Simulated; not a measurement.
# Monolayer YCl: simulated STM

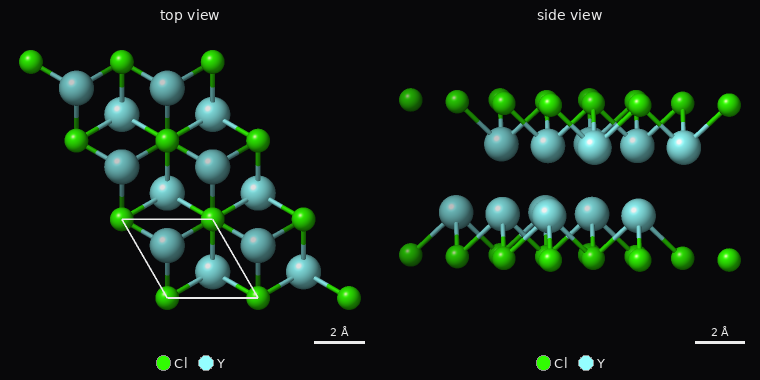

The relaxed structure from above and from the side.

All numbers here come from an electronic-structure code, DFT PBE+D3(BJ), scalar-relativistic, plane waves, PAW. Cutoff 420 eV, 33 × 33 k-points, Gaussian smearing 0.05 eV, dipole correction. No spin polarisation. The run warns that the functional's potential is rough in the thin density of the vacuum, where the tip is; weak contrasts and barriers may feel it.

Images follow the Tersoff–Hamann model: the current is the local density of the sample's states between the Fermi level and the bias, at the tip's centre. Bias windows are sharp sums over the levels of the k mesh.

```
CELL_PARAMETERS angstrom
3.68035 0.00000 0.00000
-1.84017 3.18727 0.00000
0.00000 0.00000 26.37618
ATOMIC_POSITIONS crystal
Cl 0.00000 0.00000 0.37913
Y 0.33333 0.66667 0.44634
Y 0.66667 0.33333 0.55366
Cl 0.00000 0.00000 0.62087
```

Part 1: One image

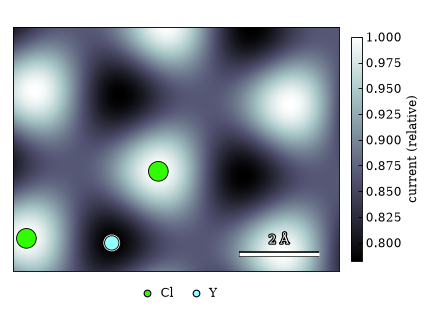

Constant-height image 5.0 Å above the topmost atom of this surface, sample bias −2.00 V. The atoms seen from above are drawn over one corner (deeper ones smaller).

What lies under the maxima and minima of this image?

Answer. The brightest spots lie over the top Cl atoms; the darkest points are over the sites above the Y atoms 1.8 Å below the top plane. The brightest point carries 1.3 times the current of the darkest.

Part 2: Approach curves

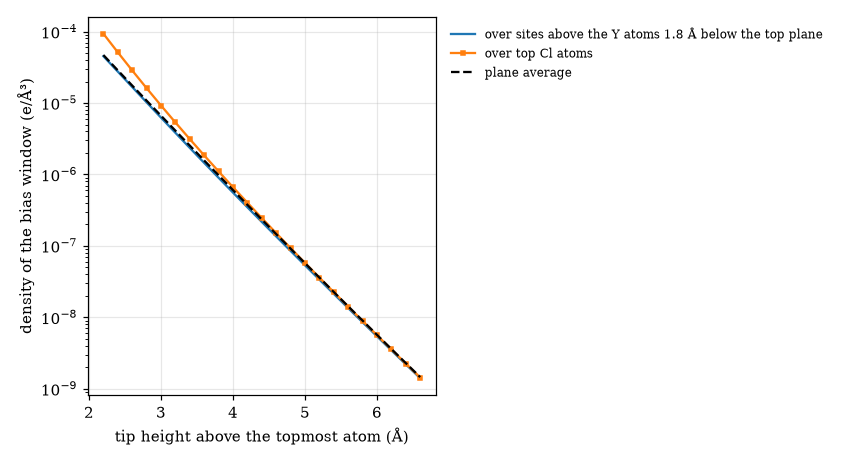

Approach curves over this surface at a sample bias of +1.50 V.

How fast does the current decay, and what apparent barrier height does that imply?

Answer. Near 4 Å the plane average falls as exp(−2.38 z/Å), a factor of 11 per ångström, which gives an apparent barrier of 5.4 eV (0.952 eV Å² times the slope squared). The vacuum level lies 4.81 eV above zero bias. The upper edge of the window lies 3.31 eV under it. The apparent barrier is well above 3.31 eV. At 4 Å the 0.50 eV of states nearest the upper edge carry 40 % of the density. The value exceeds even the 4.81 eV between the vacuum level and the deepest states of the window, so their depth alone doesn't explain it. States away from the zone centre decay faster, since their momentum along the surface adds to the barrier, and that may account for the rest.

Part 3: States by depth

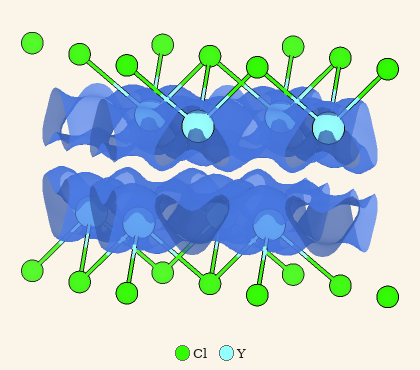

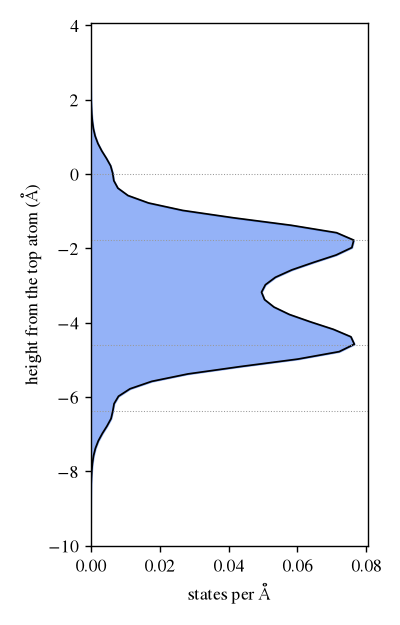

Density of all states between +0.25 and +0.50 eV (zero: the Fermi level) of this surface: blue isosurface at 5.2 × 10⁻³ e/Å³, seen from the side, and the full density summed over planes, the part near the nuclei included (dotted lines mark the atomic planes).

The first picture shows the smooth PAW orbitals' density alone; the shares below count all of it.

How is this energy window spread over the atomic planes?

Answer. The window holds 0.3 states per cell. Shares by plane (space cut midway between planes), top to bottom: Cl 5 %, Y 45 %, Y 45 %, Cl 5 %; the outer planes' shares include the vacuum, and density in a gap between layers is shared out between the planes on either side. The outer planes hold less than half their share.

Time and hardware: 3 timed runs behind this (inputs of 4 atoms) took 13 to 96 s of wall time each, on one thread of Arm Neoverse V2. Among them: PBE+D3(BJ) relaxation, 13 s. Launch command: `dft run input.yaml --threads 1 --pin off --max-ram 2211MiB --backend cpu --events-out ev --progress --plain --runs-dir out`. The hosts were shared, and the program was a development build.
